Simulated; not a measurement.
**Run report: Si$_{4}$H$_{11}$OF, nudged elastic band (part 1 of 2)**

The run: nudged elastic band of Si$_{4}$H$_{11}$OF. Method and program: RKS PBE0-D4/def2-SVP.

Figures and captions count atoms from 1; the log counts them from 0 in places.

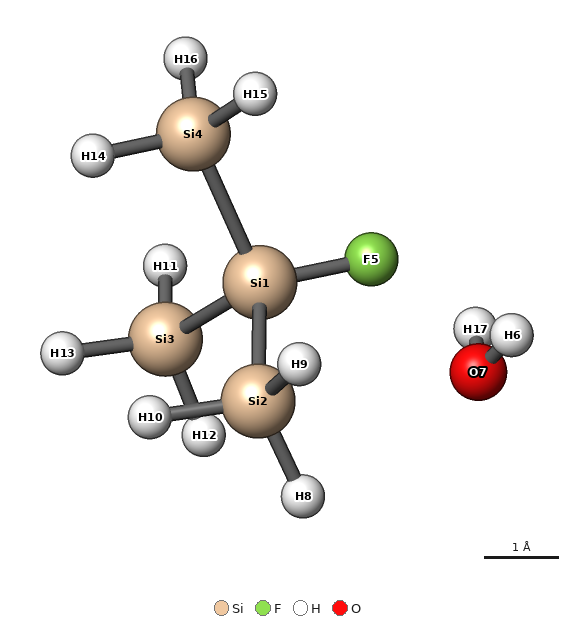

Figure 1. The input geometry (ball-and-stick view, seen at an oblique angle; atoms are numbered from 1 in the order of the input). Bond lengths as drawn: F–Si 1.64 Å, H–O 0.96 Å, H–Si 1.48 to 1.50 Å and Si–Si 2.34 to 2.35 Å.

**Summary**

```json
{"quantity": "outcome", "value": "converged"}
{"quantity": "highest image above the start", "value": "1.427 eV"}
{"quantity": "highest image above the end", "value": "2.014 eV"}
{"quantity": "dipole moment (one image of the band)", "value": "2.54 D"}
{"quantity": "hardware", "value": "4 CPU threads and a GPU, shared host"}
{"quantity": "wall time", "value": "3.4 min (CPU time 5.9 min)"}
{"quantity": "peak memory", "value": "0.95 GiB"}
```

**Input file**
```yaml
crystal:
  periodic: [false, false, false]
  atoms:
    - {symbol: Si, position_ang: [-0.244032, 0.336620, -0.193691]}
    - {symbol: Si, position_ang: [1.275248, -1.368711, 0.330883]}
    - {symbol: Si, position_ang: [-0.545829, 0.426250, -2.517350]}
    - {symbol: Si, position_ang: [-2.295671, -0.102785, 0.853964]}
    - {symbol: F, position_ang: [0.265604, 1.808781, 0.304402]}
    - {symbol: H, position_ang: [2.481891, 0.998949, 2.700321]}
    - {symbol: O, position_ang: [2.559806, 0.982135, 1.743996]}
    - {symbol: H, position_ang: [2.623254, -1.144563, -0.242016]}
    - {symbol: H, position_ang: [1.331402, -1.677784, 1.780852]}
    - {symbol: H, position_ang: [0.667703, -2.550067, -0.356363]}
    - {symbol: H, position_ang: [-1.504009, 1.501969, -2.888536]}
    - {symbol: H, position_ang: [0.744034, 0.661847, -3.219373]}
    - {symbol: H, position_ang: [-1.100784, -0.885349, -2.949591]}
    - {symbol: H, position_ang: [-2.745242, -1.455092, 0.425032]}
    - {symbol: H, position_ang: [-2.144885, -0.092230, 2.334399]}
    - {symbol: H, position_ang: [-3.329741, 0.894855, 0.468501]}
    - {symbol: H, position_ang: [1.961151, 1.665374, 1.424571]}
basis:
  gaussian: {orbitals: def2-SVP}
hamiltonian: {xc: pbe0, dispersion: d4}
neb:
  images: 5
  climbing: true
  max_iterations: 40
  initial_path: idpp
  final_atoms:
    - {symbol: Si, position_ang: [-0.523049, 1.611387, 0.005289]}
    - {symbol: Si, position_ang: [1.257737, -2.328139, 0.127506]}
    - {symbol: Si, position_ang: [0.229533, 0.806639, -2.068825]}
    - {symbol: Si, position_ang: [-1.557282, 0.117273, 1.506589]}
    - {symbol: F, position_ang: [-1.666080, 2.703229, -0.311544]}
    - {symbol: H, position_ang: [1.913270, -1.125261, 0.698470]}
    - {symbol: O, position_ang: [0.771024, 2.356904, 0.688554]}
    - {symbol: H, position_ang: [2.114952, -2.909929, -0.935458]}
    - {symbol: H, position_ang: [1.030599, -3.330601, 1.198751]}
    - {symbol: H, position_ang: [-0.052258, -1.940725, -0.460594]}
    - {symbol: H, position_ang: [0.483011, 1.960413, -2.972903]}
    - {symbol: H, position_ang: [1.485299, 0.025601, -1.916590]}
    - {symbol: H, position_ang: [-0.810041, -0.066880, -2.675213]}
    - {symbol: H, position_ang: [-0.567211, -0.804590, 2.125918]}
    - {symbol: H, position_ang: [-2.199590, 0.905324, 2.596464]}
    - {symbol: H, position_ang: [-2.599375, -0.687076, 0.815823]}
    - {symbol: H, position_ang: [0.689362, 2.706631, 1.577766]}
```

Launched with:
```bash
dft run in.yaml --threads 4 --pin off --events-out ev --progress --plain --max-ram 41984MiB --backend cuda --devices 0, --max-vram 37GiB
```

**What the program printed**
```
Functional definition: PBE0
  name "PBE0"
  cite "Adamo & Barone, J. Chem. Phys. 110, 6158 (1999) doi:10.1063/1.478522"
  cite "Perdew, Burke & Ernzerhof, Phys. Rev. Lett. 77, 3865 (1996) doi:10.1103/PhysRevLett.77.3865"
  parent pbe
  parameter a = 0.25
  parameter kappa = 0.804
  parameter beta = 0.06672455060314922
  exchange = (1 - a)*pbe_x(kappa = kappa, mu = beta*pi^2/3) + a*exact_x
  correlation = pbe_c(beta = beta)
1586 factors; integrals over basis functions are off by at most 4.9e-4 eV
mean field evaluation 1: about -36418.4129 eV, gradient 5.0e1 eV
mean field evaluation 2: about -36414.0637 eV, gradient 7.1e1 eV
mean field evaluation 4: about -36422.7972 eV, gradient 2.0e0 eV
mean field evaluation 8: about -36422.8048 eV, gradient 2.2e-2 eV
mean field -36422.80477908 eV, -1338.5133873675 hartree, gradient 4.4e-5 eV, S^2 0.000000; 0 other end points of the search recorded, 0 dependent functions left out
the calculation of the forces begins
reference -36422.80481576 eV, -1338.5133887154 hartree; 42, 42 occupied and 113, 113 virtual orbitals, 1586 factors
1580 factors; integrals over basis functions are off by at most 7.3e-4 eV
mean field evaluation 16: about -36411.7671 eV, gradient 8.1e1 eV
mean field -36423.38706993 eV, -1338.5347861616 hartree, gradient 6.2e-5 eV, S^2 0.000000; 0 other end points of the search recorded, 0 dependent functions left out
[... from here on the field's lines of each further geometry are left out, up to the last ...]
WARN: NEB end point (image 0): max|allowed force component| = 7.222e-1 eV/Å (the criterion of neb.relax_end_points is 1.000e-2). That is over neb.f_tol: it is no minimum, so the barrier can be far off. Relax it first
WARN: NEB end point (image 6): max|allowed force component| = 7.920e-1 eV/Å (the criterion of neb.relax_end_points is 1.000e-2). That is over neb.f_tol: it is no minimum, so the barrier can be far off. Relax it first
NEB iter   1: max|band force component| = 5.541e0 eV/Å  barrier→ = 6.7167 eV  barrier← = 7.3036 eV  Δτ_max = 0.2000 Å  (193 SCF iters)
NEB iter   2: max|band force component| = 3.998e0 eV/Å  barrier→ = 4.8805 eV  barrier← = 5.4675 eV  Δτ_max = 0.2000 Å  (165 SCF iters)
NEB iter   3: max|band force component| = 2.381e1 eV/Å  barrier→ = 3.0943 eV  barrier← = 3.6812 eV  Δτ_max = 0.1032 Å  (149 SCF iters)
NEB iter   4: max|band force component| = 8.202e0 eV/Å  barrier→ = 2.2074 eV  barrier← = 2.7943 eV  Δτ_max = 0.2000 Å  (144 SCF iters)
NEB iter   5: max|band force component| = 3.814e0 eV/Å  barrier→ = 1.3619 eV  barrier← = 1.9488 eV  Δτ_max = 0.2000 Å  (138 SCF iters)
NEB iter   6: max|band force component| = 7.911e-1 eV/Å  barrier→ = 1.0897 eV  barrier← = 1.6766 eV  Δτ_max = 0.2000 Å  (133 SCF iters)
NEB iter   7: max|band force component| = 9.378e-1 eV/Å  barrier→ = 1.0532 eV  barrier← = 1.6401 eV  Δτ_max = 0.1031 Å  (132 SCF iters)
NEB iter   8: max|band force component| = 6.261e-1 eV/Å  barrier→ = 0.9447 eV  barrier← = 1.5316 eV  Δτ_max = 0.1010 Å  (127 SCF iters)
NEB iter   9: max|band force component| = 5.943e-1 eV/Å  barrier→ = 0.8563 eV  barrier← = 1.4432 eV  Δτ_max = 0.1007 Å  (128 SCF iters)
NEB iter  10: max|band force component| = 3.728e-1 eV/Å  barrier→ = 0.8201 eV  barrier← = 1.4070 eV  CI = image 2  Δτ_max = 0.2000 Å  (125 SCF iters)
NEB iter  11: max|band force component| = 6.605e-1 eV/Å  barrier→ = 1.0050 eV  barrier← = 1.5919 eV  CI = image 2  Δτ_max = 0.1991 Å  (129 SCF iters)
NEB iter  12: max|band force component| = 2.417e0 eV/Å  barrier→ = 1.3274 eV  barrier← = 1.9143 eV  CI = image 2  Δτ_max = 0.1012 Å  (128 SCF iters)
NEB iter  13: max|band force component| = 2.267e0 eV/Å  barrier→ = 1.3873 eV  barrier← = 1.9742 eV  CI = image 2  Δτ_max = 0.2000 Å  (125 SCF iters)
NEB iter  14: max|band force component| = 1.488e0 eV/Å  barrier→ = 1.6340 eV  barrier← = 2.2209 eV  CI = image 2  Δτ_max = 0.1988 Å  (129 SCF iters)
NEB iter  15: max|band force component| = 1.361e0 eV/Å  barrier→ = 1.6218 eV  barrier← = 2.2087 eV  CI = image 2  Δτ_max = 0.1190 Å  (127 SCF iters)
NEB iter  16: max|band force component| = 4.370e-1 eV/Å  barrier→ = 1.5478 eV  barrier← = 2.1347 eV  CI = image 2  Δτ_max = 0.1260 Å  (125 SCF iters)
NEB iter  17: max|band force component| = 4.007e-1 eV/Å  barrier→ = 1.5370 eV  barrier← = 2.1239 eV  CI = image 2  Δτ_max = 0.0618 Å  (128 SCF iters)
NEB iter  18: max|band force component| = 3.970e-1 eV/Å  barrier→ = 1.5241 eV  barrier← = 2.1110 eV  CI = image 2  Δτ_max = 0.0619 Å  (124 SCF iters)
NEB iter  19: max|band force component| = 3.126e-1 eV/Å  barrier→ = 1.5128 eV  barrier← = 2.0997 eV  CI = image 2  Δτ_max = 0.0622 Å  (124 SCF iters)
NEB iter  20: max|band force component| = 5.139e-1 eV/Å  barrier→ = 1.4888 eV  barrier← = 2.0757 eV  CI = image 2  Δτ_max = 0.0311 Å  (123 SCF iters)
NEB iter  21: max|band force component| = 4.921e-1 eV/Å  barrier→ = 1.4894 eV  barrier← = 2.0763 eV  CI = image 2  Δτ_max = 0.0620 Å  (118 SCF iters)
NEB iter  22: max|band force component| = 2.716e-1 eV/Å  barrier→ = 1.4809 eV  barrier← = 2.0678 eV  CI = image 2  Δτ_max = 0.0937 Å  (116 SCF iters)
NEB iter  23: max|band force component| = 2.530e-1 eV/Å  barrier→ = 1.4674 eV  barrier← = 2.0543 eV  CI = image 2  Δτ_max = 0.1230 Å  (123 SCF iters)
NEB iter  24: max|band force component| = 3.853e-1 eV/Å  barrier→ = 1.4577 eV  barrier← = 2.0446 eV  CI = image 2  Δτ_max = 0.0621 Å  (123 SCF iters)
NEB iter  25: max|band force component| = 1.915e-1 eV/Å  barrier→ = 1.4598 eV  barrier← = 2.0467 eV  CI = image 2  Δτ_max = 0.0881 Å  (123 SCF iters)
NEB iter  26: max|band force component| = 2.359e-1 eV/Å  barrier→ = 1.4504 eV  barrier← = 2.0373 eV  CI = image 2  Δτ_max = 0.0440 Å  (122 SCF iters)
NEB iter  27: max|band force component| = 1.382e-1 eV/Å  barrier→ = 1.4464 eV  barrier← = 2.0333 eV  CI = image 2  Δτ_max = 0.0699 Å  (124 SCF iters)
NEB iter  28: max|band force component| = 1.738e-1 eV/Å  barrier→ = 1.4393 eV  barrier← = 2.0262 eV  CI = image 2  Δτ_max = 0.0772 Å  (119 SCF iters)
NEB iter  29: max|band force component| = 1.774e-1 eV/Å  barrier→ = 1.4316 eV  barrier← = 2.0185 eV  CI = image 2  Δτ_max = 0.0759 Å  (118 SCF iters)
NEB iter  30: max|band force component| = 1.436e-1 eV/Å  barrier→ = 1.4284 eV  barrier← = 2.0153 eV  CI = image 2  Δτ_max = 0.0852 Å  (122 SCF iters)
NEB iter  31: max|band force component| = 9.740e-2 eV/Å  barrier→ = 1.4292 eV  barrier← = 2.0161 eV  CI = image 2  Δτ_max = 0.0750 Å  (127 SCF iters)
NEB iter  32: max|band force component| = 6.269e-2 eV/Å  barrier→ = 1.4285 eV  barrier← = 2.0154 eV  CI = image 2  Δτ_max = 0.0617 Å  (123 SCF iters)
NEB iter  33: max|band force component| = 6.610e-2 eV/Å  barrier→ = 1.4276 eV  barrier← = 2.0145 eV  CI = image 2  Δτ_max = 0.0310 Å  (126 SCF iters)
NEB iter  34: max|band force component| = 8.013e-2 eV/Å  barrier→ = 1.4274 eV  barrier← = 2.0143 eV  CI = image 2  Δτ_max = 0.0155 Å  (128 SCF iters)
the calculation of the forces begins
reference -36421.31827559 eV, -1338.4587593716 hartree; 42, 42 occupied and 113, 113 virtual orbitals, 1586 factors
these checks for a lower state are left out or cut short: stability, starts, cluster_reference, orbital_swaps, neighbouring_geometries, increment
1586 factors; integrals over basis functions are off by at most 7.4e-4 eV
mean field -36421.32358426 eV, -1338.4589544617 hartree, gradient 1.9e-6 eV, S^2 0.000000; 0 other end points of the search recorded, 0 dependent functions left out
the calculation of the forces begins
reference -36421.32361969 eV, -1338.4589557639 hartree; 42, 42 occupied and 113, 113 virtual orbitals, 1586 factors
NEB iter  35: max|band force component| = 2.814e-2 eV/Å  barrier→ = 1.4272 eV  barrier← = 2.0141 eV  CI = image 2  CI's point: of a kind that is not told: the force calls were inconclusive, a negative curvature could not be distinguished from the path's own, the only one lies far off the path, or fixed occupations may fill a level only in part  Δτ_max = 0.0000 Å  (2073 SCF iters)
```

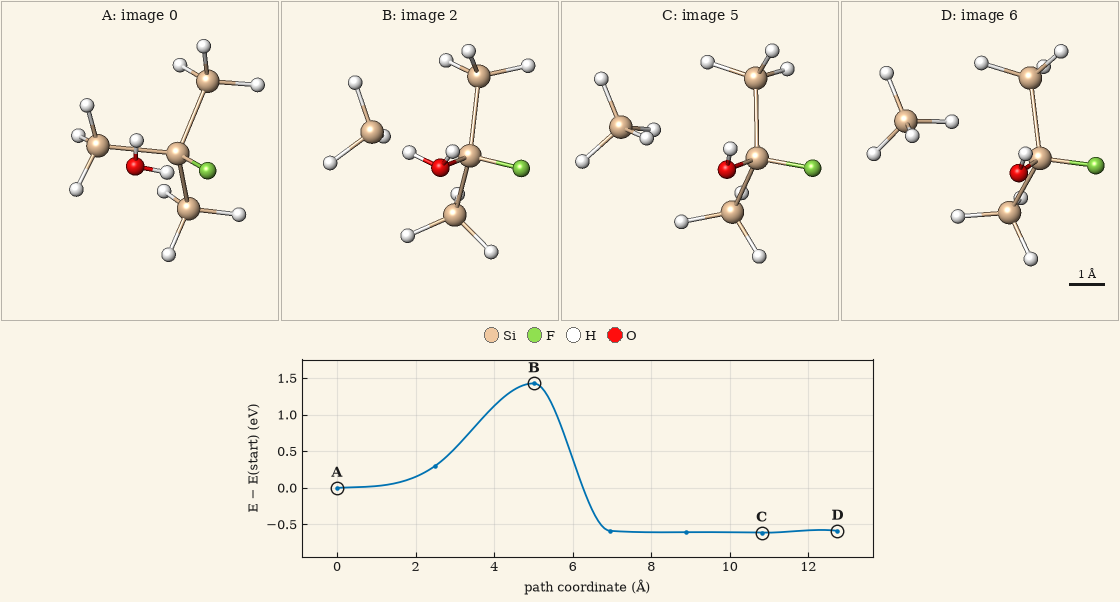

Figure 2. Images of the last band (counted from 0; ball-and-stick, seen at a tilt) above the energy along the path; the line is a cubic interpolation that uses the forces. The highest image is number 2, 1.427 eV above the start and 2.014 eV above the end (the climbing image); the end lies 0.587 eV below the start. The path is 12.74 Å long. The band converged in 35 iterations. The end points carry forces over 0.1 eV/Å, so they aren't fully relaxed minima and the barriers are approximate.

Hardware used: one NVIDIA H100 GPU, with 4 threads of AMD EPYC 7R13. The machine and GPU were shared with other jobs. The program was a development build.
